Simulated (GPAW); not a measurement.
# Angle-resolved view of the (001) face of hcp Ti (6-atom slab), part 3 of 3

How far below the vacuum do the levels of the (001) face of hcp Ti (6-atom slab) lie, and where along the normal do they sit?

GPAW 26.7.0; DFT, PBEsol, PAW datasets of GPAW, plane waves, scalar-relativistic.

So far, work function, upper face (eV): step 3 (relaxation) 4.45.

## (4) Bands by layer

This is the main run. States are solved along the surface zone's path and weighed by where they lie along the normal, since photoemission sees the top layers.

run.py reads:

```python
import json
import numpy as np
from ase import Atoms
from ase.parallel import paropen
from gpaw import GPAW, PW, FermiDirac, Mixer, MixerDif, setup_paths

setup_paths.insert(0, '.')
atoms = Atoms(['Ti', 'Ti', 'Ti', 'Ti', 'Ti', 'Ti'],
              cell=[[2.95, 0.0, 0.0], [-1.475, 2.554775, 0.0], [0.0, 0.0, 25.7]],
              scaled_positions=[[0.333336, 0.666663, 0.717995], [0.666663, 0.333338, 0.635622], [0.333333, 0.666667, 0.545525], [0.666667, 0.333333, 0.454475], [0.333337, 0.666662, 0.364378], [0.666664, 0.333337, 0.282005]],
              pbc=(True, True, True))
params = dict(mode=PW(420),
              xc='PBEsol',
              kpts={'size': (18, 18, 1), 'gamma': True},
              occupations=FermiDirac(0.05),
              nbands=-8,
              maxiter=200,
              txt='gs.txt',
              mixer=Mixer(0.05, 8, 80))
atoms.calc = calc = GPAW(**params)
atoms.get_potential_energy()
ef = calc.get_fermi_level()
nk, ns = len(calc.get_ibz_k_points()), calc.get_number_of_spins()
out = dict(free=atoms.get_potential_energy(force_consistent=True), ef=ef, nel=calc.get_number_of_electrons(), cell=atoms.cell[:], frac=atoms.get_scaled_positions(wrap=False),
           eig=[[calc.get_eigenvalues(k, s) for k in range(nk)] for s in range(ns)], forces=atoms.get_forces(apply_constraint=False))
out['v'] = calc.get_electrostatic_potential().mean(axis=(0, 1))
out['site_potential'] = calc.get_atomic_electrostatic_potentials()
dos = calc.dos(shift_fermi_level=False)
e = ef + np.arange(-30, 12, 0.05)
out['e'], out['dos'] = e - ef, dos.raw_dos(e, width=0.15)
kpts = [[0.333333, 0.333333, 0.0], [0.316667, 0.316667, 0.0], [0.3, 0.3, 0.0], [0.283333, 0.283333, 0.0], ..., [0.35, 0.3, 0.0]]  # list cut here
bands = calc.fixed_density(kpts=kpts, symmetry='off', txt='bands.txt', convergence={'bands': -2})
out['band_e'] = [[bands.get_eigenvalues(k, s) for k in range(len(kpts))] for s in range(ns)]
bands.write('bands.gpw', mode='all')
with paropen('out.json', 'w') as f:
    json.dump(out, f, default=lambda a: a.tolist())
```

The run is started by

```bash
> gpaw-setup -f PBEsol Ti > setup.log
> OMP_NUM_THREADS=1 mpirun -n 4 gpaw python run.py > run.log
```

Numbers of over 12 decimals in the logs are rounded to 6 here.

What it wrote:

```text
__  _  _
 | _ |_)|_||  |
 |__||  | ||/\| - 26.7.0

units:  Angstrom and eV
cores:  4
OpenMP: True

Versions:

Paths:

Git-hashes:

OMP_NUM_THREADS: 1

Environment variables:
  GPAW_CPUPY:          False
  GPAW_DEBUG:          False
  GPAW_MPI_BACKEND:    cgpaw
  GPAW_MPI_OPTIONS:    None
  GPAW_NO_C_EXTENSION: False
  GPAW_NO_GPU_MPI:     False
  GPAW_TRACE:          False
  GPAW_USE_GPUS:       False

Input parameters:
  mode=PW(ecut=420.0),
  kpts=MonkhorstPack(size=(18, 18, 1), gamma=True),
  maxiter=200,
  mixer=Pulay(name='pulay', nmaxold=8, beta=0.05, weight=80, sigma=0.015, g_ss=None),
  nbands=-8,
  occupations=Occupations(name='fermi-dirac', width=0.05, fixmagmom=False),
  xc=XC(name='PBEsol')

Diagonalizing LCAO Hamiltonian
Converting LCAO to pw mode

        Ti

          Ti

        Ti

          Ti

        Ti

          Ti

Atoms  # Å, Bohr magnetons
|   | symbol |         x |        y |         z |    initial magnetic moments |
|---|--------|-----------|----------|-----------|-----------------------------|
| 0 |     Ti |  0.000013 | 1.703174 | 18.452472 | ( 0.0000,  0.0000,  0.0000) |
| 1 |     Ti |  1.474982 | 0.851604 | 16.335485 | ( 0.0000,  0.0000,  0.0000) |
| 2 |     Ti | -0.000001 | 1.703184 | 14.019993 | ( 0.0000,  0.0000,  0.0000) |
| 3 |     Ti |  1.475001 | 0.851591 | 11.680008 | ( 0.0000,  0.0000,  0.0000) |
| 4 |     Ti |  0.000018 | 1.703171 |  9.364515 | ( 0.0000,  0.0000,  0.0000) |
| 5 |     Ti |  1.474987 | 0.851601 |  7.247528 | ( 0.0000,  0.0000,  0.0000) |

Unit cell  # Å
| periodic |         x |        y |         z |   lengths |     angles |
|----------|-----------|----------|-----------|-----------|------------|
|      yes |  2.950000 | 0.000000 |  0.000000 |  2.950000 |  90.000000 |
|      yes | -1.475000 | 2.554775 |  0.000000 |  2.950000 |  90.000000 |
|      yes |  0.000000 | 0.000000 | 25.700000 | 25.700000 | 119.999999 |

Number of symmetries: 2
Symmetry operations  # r_c * U_cc + t_c -> r_c
|   | kind |            matrix            |
|---|------|------------------------------|
| 0 |  E   |  1, 0, 0,  0, 1, 0,  0, 0, 1 |
| 1 |  i   | -1, 0, 0,  0,-1, 0,  0, 0,-1 |

BZ-sampling:
  Number of BZ points: 324
  Number of IBZ points: 164

  Monkhorst-Pack size: [18, 18, 1]
  Monkhorst-Pack shift: [0.027778, 0.027778, 0.0]

K-points  # in reciprocal-cell coordinates
|     |                                coordinates |     weight |
|-----|--------------------------------------------|------------|
|   0 | ( -0.00000000,  -0.00000000,   0.00000000) | 0.00308642 |
|   1 | ( -0.00000000,   0.05555556,   0.00000000) | 0.00617284 |
|   2 | ( -0.00000000,   0.11111111,   0.00000000) | 0.00617284 |
|   3 | ( -0.00000000,   0.16666667,   0.00000000) | 0.00617284 |
|   4 | ( -0.00000000,   0.22222222,   0.00000000) | 0.00617284 |
|   5 | ( -0.00000000,   0.27777778,   0.00000000) | 0.00617284 |
|   6 | ( -0.00000000,   0.33333333,   0.00000000) | 0.00617284 |
|   7 | ( -0.00000000,   0.38888889,   0.00000000) | 0.00617284 |
|   8 | ( -0.00000000,   0.44444444,   0.00000000) | 0.00617284 |
|   9 | ( -0.00000000,   0.50000000,   0.00000000) | 0.00308642 |
| ... |                                            |            |
| 163 | (  0.50000000,   0.50000000,   0.00000000) | 0.00308642 |

Plane wave coefficients: 3849
Cutoff: 420.0 eV

Spin-components: 1 (collinear spins)
Bands:           44
Projectors:      36
Spin-degeneracy: 2
Datatype:        complex128

  Storage: CPU
  Wave functions: 428_226_304 bytes (107_056_576 per core)
  Projectors: 204_380_736 bytes (51_095_184 per core)

Parallelization:
  kpt:    4
  domain: 1
  band:   1

Density:
  Valence electrons: 72.0
  Components: 1
  Grid points: [ 14  14 125]
  Charge: 0.0  # |e|

Potential:
  Grid points: [ 14  14 125]

species:
  Ti:
    name:    Titanium
    Z:       22.0
    valence: 12
    core:    10
    charge:  0.0  # [|e|]
    compensation charges:
      type: gauss
      rc: 0.38  # [Å]
      lmax: 2
    cutoffs:
      filter: 2.23  # [Å]
      core: 1.02  # [Å]
    projectors
    | kind |    occ | energy [eV] | rcut [Å] |
    |------|--------|-------------|----------|
    |   3s |  2.000 |     -62.441 |    1.270 |
    |   4s |  2.000 |      -4.477 |    1.270 |
    |   3p |  6.000 |     -38.776 |    1.058 |
    |   4p |  0.000 |      -1.449 |    1.058 |
    |   3d |  2.000 |      -4.275 |    1.058 |
    |    d |        |      22.937 |    1.058 |

    Using partial waves for Ti as LCAO basis

Reference energy: -139186.485887  # eV

eigensolver:
  PPCG
  Converge bands: occupied
  niter=2

density mixing:
  Pulay-Mixer
  Linear mixing parameters: 0.05
  Old densities: 8
  Fourier metric: weight=80, sigma=0.015

occupation numbers:
  Fermi-Dirac:
    width: 0.0500  # eV

poisson solver:
  ecut: 3360.0  # eV

xc functional:
  name: PBEsol with 2 nearest neighbor stencil

Initialization done in: 3.444 s

convergence criteria:
- Maximum [total energy] change in last 3 cyles: 0.0005 eV / valence electron
- Maximum integral of absolute [dens]ity change: 0.0001 electrons / valence electron
- Maximum integral of absolute [eigenst]ate change: 4e-08 eV^2 / valence electron
maximum number of iterations: 200

SCF iterations
|iter     |     time |      energy | eigst |  dens |
|---------|----------|-------------|-------|-------|
|iter:   1|       0s |  -44.168303 | +0.12 |       |
|iter:   2|       4s |  -46.965402 | +0.07 | -1.08 |
|iter:   3|       7s |  -42.249929 | -0.69 | -0.87 |
|iter:   4|      11s |  -41.831714 | -1.51 | -1.22 |
|iter:   5|      15s |  -40.810023 | -0.70 | -1.28 |
|iter:   6|      19s |  -40.793523 | -1.65 | -1.66 |
|iter:   7|      23s |  -40.742202 | -1.89 | -1.73 |
|iter:   8|      27s |  -40.751271 | -1.97 | -1.95 |
|iter:   9|      31s |  -40.767527c| -2.03 | -2.03 |
|iter:  10|      35s |  -40.752897c| -2.42 | -2.20 |
|iter:  11|      38s |  -40.755387c| -3.22 | -2.73 |
|iter:  12|      42s |  -40.752883c| -3.24 | -2.64 |
|iter:  13|      46s |  -40.753372c| -3.75 | -2.94 |
|iter:  14|      50s |  -40.753255c| -4.18 | -3.23 |
|iter:  15|      54s |  -40.753545c| -4.27 | -3.35 |
|iter:  16|      57s |  -40.753374c| -4.47 | -3.27 |
|iter:  17|      61s |  -40.753395c| -5.22 | -3.74 |
|iter:  18|      65s |  -40.753444c| -5.49 | -3.76 |
|iter:  19|      69s |  -40.753442c| -5.78 | -3.76 |
|iter:  20|      72s |  -40.753425c| -5.71 | -3.90 |
|iter:  21|      76s |  -40.753424c| -6.22 | -4.11c|
|iter:  22|      80s |  -40.753432c| -6.46 | -4.21c|
|iter:  23|      84s |  -40.753430c| -6.66 | -4.49c|
|iter:  24|      88s |  -40.753434c| -6.91 | -4.56c|
|iter:  25|      91s |  -40.753433c| -7.24 | -4.95c|
|iter:  26|      94s |  -40.753434c| -7.50c| -5.08c|

Converged in 26 steps
SCF loop duration: 97.709 s (3.758 s/step)
Energy contributions relative to reference atoms: (reference = -139186.485887)

Energy contributions:
  Kinetic:          26.335761
  Coulomb:         -25.419593
  Zero:              0.184147
  External:          0.000000
  Xc:              -41.818954
  Entropy:          -0.069591
  Spinorbit:         0.000000
  ----------------------------
  Free energy:     -40.788229
  Extrapolated:    -40.753434

dipole moment: (0.000000, 0.000000, 0.000003)  # |e|*Ang

Fermi level: 2.590
Eigenvalues  # (at kpt = [-0.000, -0.000, 0.000])
| band index |      eig [eV] | occ [0-2] |
|------------|---------------|-----------|
|          0 |       -54.046 |     2.000 |
|        ... |               |           |
|         24 |        -3.401 |     2.000 |
|         25 |        -2.876 |     2.000 |
|         26 |        -2.061 |     2.000 |
|         27 |        -1.169 |     2.000 |
|         28 |        -0.495 |     2.000 |
|         29 |        -0.161 |     2.000 |
|         30 |         2.403 |     1.954 |
|         31 |         2.412 |     1.946 |
|         32 |         2.912 |     0.003 |
|         33 |         3.041 |     0.000 |
|         34 |         3.151 |     0.000 |
|         35 |         3.159 |     0.000 |
|         36 |         3.164 |     0.000 |
|         37 |         3.164 |     0.000 |
|         38 |         3.260 |     0.000 |
|         39 |         3.262 |     0.000 |
|        ... |               |           |
|         43 |         3.540 |     0.000 |

No gap
No difference between direct/indirect transitions

Forces  # eV/Ang
|        x |        y |        z |
|----------|----------|----------|
| -0.00002 |  0.00001 |  0.00927 |  # Ti   0
|  0.00002 | -0.00001 | -0.00794 |  # Ti   1
|  0.00002 | -0.00001 | -0.30565 |  # Ti   2
| -0.00002 |  0.00001 |  0.30565 |  # Ti   3
| -0.00002 |  0.00001 |  0.00794 |  # Ti   4
|  0.00002 | -0.00001 | -0.00927 |  # Ti   5

Force computation time: 0.410  # s

timing:  # [seconds]
  Total:  157.829  # ━━━━━━━━━━━━━━━━━━━━━━━━━━━━━━━━━━━━━━━━━━━━━━━━━━━━━━━━
  Init:     3.197  # ━
  SCF:     97.708  # ━━━━━━━━━━━━━━━━━━━━━━━━━━━━━━━━━━╸
  Forces:   0.410  #

Max RSS: 438.586  # MiB
```

Wall time 2.7 min (4 MPI ranks of AMD EPYC 9R45, shared host).

This step gave:

- Fermi energy: 2.590 eV
- work function, upper face: 4.442 eV
- work function, lower face: 4.442 eV
- DOS at the Fermi level: 8.576 states/eV/cell

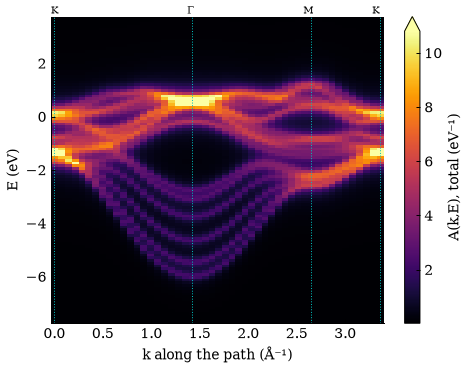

A(k,E), total over k along the path and E. Zero: Fermi level.

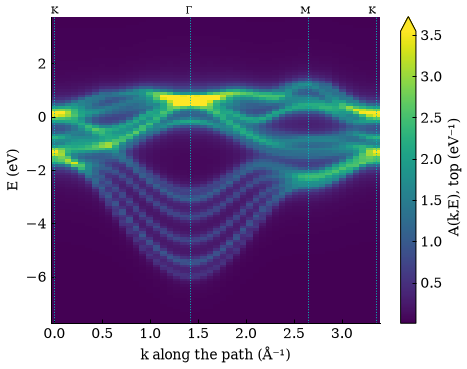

A(k,E), top over k along the path and E. Zero: Fermi level.

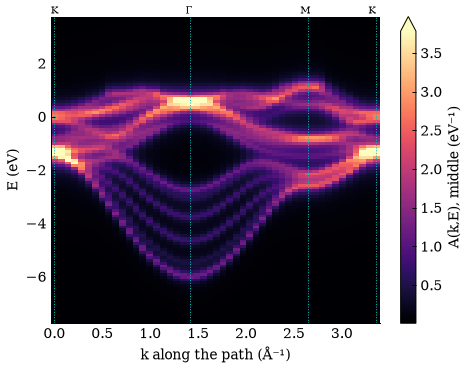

A(k,E), middle over k along the path and E. Zero: Fermi level.

Peaks of A(k,E) at the labelled points: for each region the eleven nearest the zero at most, each over 6 % of that point's highest, and the highest may be left out; weight and spread sum the levels within three half widths or 0.3 eV, so near peaks share levels. Peaks of the spectral function, the first 40 of 52 rows:

| point | weight on | E (eV) | A (1/eV) | weight near the peak | rms spread of levels (eV) |
| --- | --- | --- | --- | --- | --- |
| K | total | -1.3 | 13.22 | 9 | 0.164 |
| K | total | -0.8 | 5.995 | 5 | 0.225 |
| K | total | 0.1 | 10.72 | 7 | 0.143 |
| K | top | -1.62 | 2.524 | 2.622 | 0.175 |
| K | top | -1.34 | 3.516 | 2.622 | 0.175 |
| K | top | -0.8 | 2.26 | 1.484 | 0.228 |
| K | top | 0.12 | 3.987 | 2.514 | 0.139 |
| K | middle | -1.28 | 6.261 | 3.756 | 0.128 |
| K | middle | -0.08 | 2.726 | 1.971 | 0.138 |
| K | middle | 0.08 | 2.812 | 1.971 | 0.138 |
| Γ | total | -5.98 | 2.336 | 1 | 0 |
| Γ | total | -5.46 | 2.393 | 1 | 0 |
| Γ | total | -4.66 | 2.324 | 1 | 0 |
| Γ | total | -3.76 | 2.385 | 1 | 0 |
| Γ | total | -3.08 | 2.665 | 2 | 0.167 |
| Γ | total | -2.76 | 2.615 | 2 | 0.167 |
| Γ | total | -0.18 | 5.134 | 2 | 0.004 |
| Γ | total | 0.6 | 16.76 | 10 | 0.108 |
| Γ | top | -5.98 | 0.552 | 0.219 | 0 |
| Γ | top | -5.46 | 0.966 | 0.421 | 0 |
| Γ | top | -4.66 | 0.775 | 0.332 | 0 |
| Γ | top | -3.76 | 0.793 | 0.329 | 0 |
| Γ | top | -3.08 | 1.06 | 0.674 | 0.161 |
| Γ | top | -2.78 | 0.723 | 0.674 | 0.161 |
| Γ | top | -0.18 | 2.129 | 0.872 | 0.004 |
| Γ | top | 0.62 | 6.138 | 3.437 | 0.084 |
| Γ | middle | -6 | 1.233 | 0.562 | 0 |
| Γ | middle | -5.48 | 0.464 | 0.158 | 0 |
| Γ | middle | -4.66 | 0.773 | 0.337 | 0 |
| Γ | middle | -3.76 | 0.8 | 0.342 | 0 |
| Γ | middle | -2.76 | 1.172 | 0.652 | 0.138 |
| Γ | middle | -0.16 | 0.867 | 0.248 | 0.004 |
| Γ | middle | 0.58 | 4.516 | 3.122 | 0.134 |
| M | total | -2.58 | 5.9 | 5 | 0.177 |
| M | total | -2.2 | 7.041 | 6 | 0.191 |
| M | total | -1.46 | 3.557 | 2 | 0.124 |
| M | total | -1.24 | 3.885 | 4 | 0.262 |
| M | total | -0.84 | 6.078 | 4 | 0.18 |
| M | total | 0.44 | 6.065 | 4 | 0.151 |
| M | total | 1.16 | 5.715 | 3 | 0.076 |

The planar mean, electrostatic potential oscillates, so the rows of the table below give means over windows of 2.26 Å about each position, cut where the curve ends. Its maxima inside the range that stand out by 2 % of the span (Å: eV): 8.3: -1.61, 10.5: -0.496, 12.8: -0.352, 15.2: -0.496, 17.4: -1.61. Its minima: 7.2: -19.4, 9.4: -19.3, 11.7: -19.2, 14.0: -19.2, 16.3: -19.3, 18.5: -19.4.

From the Fermi level. The planar mean, electrostatic potential by z; means over each step:

| z (Å) | planar mean, electrostatic potential (eV) |
| --- | --- |
| 1.13 | 4.44 |
| 3.39 | 4.42 |
| 5.65 | 1.21 |
| 7.91 | -9.50 |
| 10.17 | -8.23 |
| 12.43 | -8.16 |
| 14.69 | -8.34 |
| 16.95 | -9.32 |
| 19.21 | -6.35 |
| 21.47 | 4.28 |
| 23.73 | 4.44 |

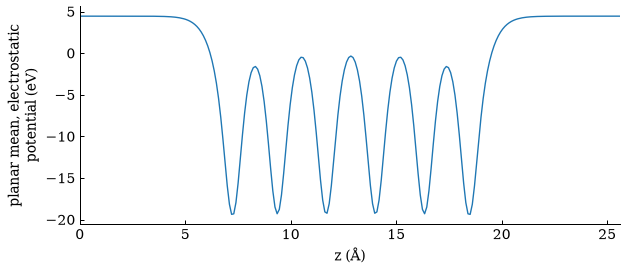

Planar mean, electrostatic potential against z.

The DOS has structure finer than the step of the table below, so its rows give means over 0.5 eV, whole bins alone (the curve runs from -7.25 to -0.05 eV). Peaks (eV: height): -1.85: 8.08, -0.75: 10.8.

DOS against E, zero at the Fermi level; means over each step:

| E (eV) | DOS (states/eV/cell) |
| --- | --- |
| -6.5 | 2.0e-4 |
| -6.0 | 0.130 |
| -5.5 | 0.402 |
| -5.0 | 0.597 |
| -4.5 | 0.874 |
| -4.0 | 1.10 |
| -3.5 | 1.57 |
| -3.0 | 2.45 |
| -2.5 | 5.05 |
| -2.0 | 7.43 |
| -1.5 | 6.59 |
| -1.0 | 9.49 |
| -0.5 | 8.26 |

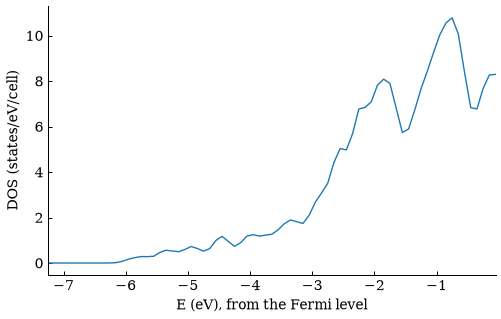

DOS against E.

Electrostatic potential energy averaged over the atom's compensation charge by atom:

| atom | electrostatic potential energy averaged over the atom's compensation charge (eV) |
| --- | --- |
| Ti1 | -77.6 |
| Ti2 | -77.4 |
| Ti3 | -77.6 |
| Ti4 | -77.6 |
| Ti5 | -77.4 |
| Ti6 | -77.6 |

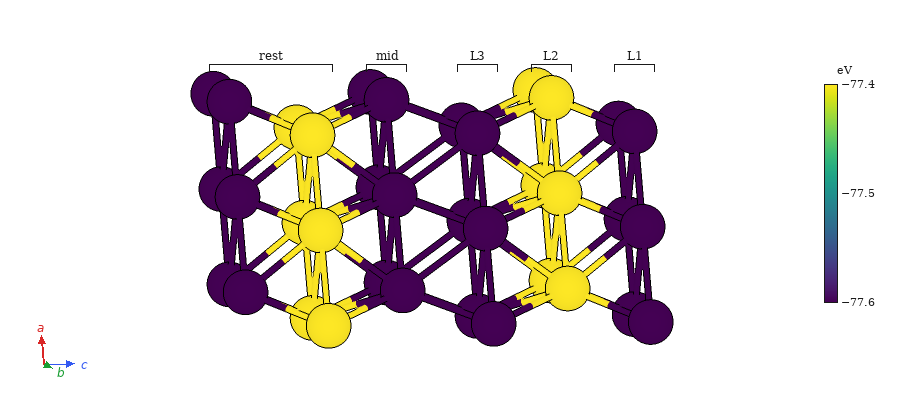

Atoms coloured by electrostatic potential energy averaged over the atom's compensation charge. 3×2×1 cells are drawn.

States with weight above 0.08 nearest the zero at K of the zone, within the window kept, -6.0 to 1.3 eV (levels that the program groups as degenerate share a row):

| E (eV) | weight, total | weight, top | weight, middle |
| --- | --- | --- | --- |
| -1.39 | 2.00 | 0.55 | 0.89 |
| -1.28 | 1.00 | 0.28 | 0.45 |
| -1.25 | 1.00 | 0.07 | 0.86 |
| -1.25 | 2.00 | 0.58 | 0.84 |
| -0.79 | 2.00 | 0.83 | 0.33 |
| -0.12 | 2.00 | 0.56 | 0.88 |
| 0.11 | 2.00 | 0.55 | 0.90 |
| 0.12 | 1.00 | 0.49 | 0.02 |
| 0.12 | 1.00 | 0.49 | 0.02 |
| 0.33 | 1.00 | 0.43 | 0.15 |

States with weight above 0.08 nearest the zero at Γ of the zone, within the window kept, -6.0 to 1.3 eV (levels that the program groups as degenerate share a row):

| E (eV) | weight, total | weight, top | weight, middle |
| --- | --- | --- | --- |
| -3.09 | 1.00 | 0.43 | 0.14 |
| -2.75 | 1.00 | 0.24 | 0.51 |
| -0.19 | 1.00 | 0.43 | 0.13 |
| -0.18 | 1.00 | 0.44 | 0.12 |
| 0.32 | 1.00 | 0.11 | 0.79 |
| 0.45 | 1.00 | 0.32 | 0.37 |
| 0.56 | 2.00 | 0.65 | 0.70 |
| 0.57 | 2.00 | 0.83 | 0.34 |
| 0.67 | 2.00 | 0.76 | 0.48 |
| 0.67 | 2.00 | 0.78 | 0.45 |

States with weight above 0.08 nearest the zero at M of the zone, within the window kept, -6.0 to 1.3 eV (levels that the program groups as degenerate share a row):

| E (eV) | weight, total | weight, top | weight, middle |
| --- | --- | --- | --- |
| -1.24 | 1.00 | 0.45 | 0.10 |
| -0.94 | 1.00 | 0.28 | 0.45 |
| -0.82 | 1.00 | 0.25 | 0.51 |
| -0.78 | 1.00 | 0.20 | 0.60 |
| 0.28 | 1.00 | 0.43 | 0.15 |
| 0.43 | 1.00 | 0.42 | 0.16 |
| 0.48 | 1.00 | 0.29 | 0.43 |
| 0.70 | 1.00 | 0.45 | 0.10 |
| 1.07 | 1.00 | 0.11 | 0.79 |
| 1.17 | 1.00 | 0.39 | 0.22 |

The largest force component on a free atom is 0.009 eV/Å, so the atoms are at rest for these settings too.

## (5) Summary of results

```json
{
  "work function": "4.44 eV",
  "states held at the top": "0.12 eV at K (49 % on each face); 0.12 eV at K (49 % on each face); -1.65 eV at K (47 % on each face)"
}
```

The Fermi level of the (001) face of hcp Ti (6-atom slab) lies 4.44 eV below the vacuum. 3 levels of weight over 0.3 between −3.0 and 3.0 eV at the labelled points keep to the outer layers (over 36 % in the top region, under 6 % in the middle), as surface states do (in so thin a slab a quantum-well level with a node in the middle can look the same); of these the nearest to the zero is at 0.12 eV (K), an empty state that only inverse or two-photon photoemission would see. Small or evenly spaced maxima in the DOS and spectra can be ripples of the k-mesh or the slab's few quantum-well levels. The slab's own atoms span 11.2 Å, so bulk bands appear as a few quantum-well levels, and states of the two faces can mix.

[Logs are printed without paths, hosts, clocks, repeated set-up lines and the standing remarks that a program may print on its own settings, such as how far it seeks lower states.]

[Hosts, paths, dates, database ids (printed as entryN), source tags and the programs' standing remarks are cut or masked in the printed files.]

[Maps of the electrostatic potential energy from the unnamed code leave out the sawtooth potential of an applied field or a dipole correction, so their vacuum need not be flat; work functions include it.]
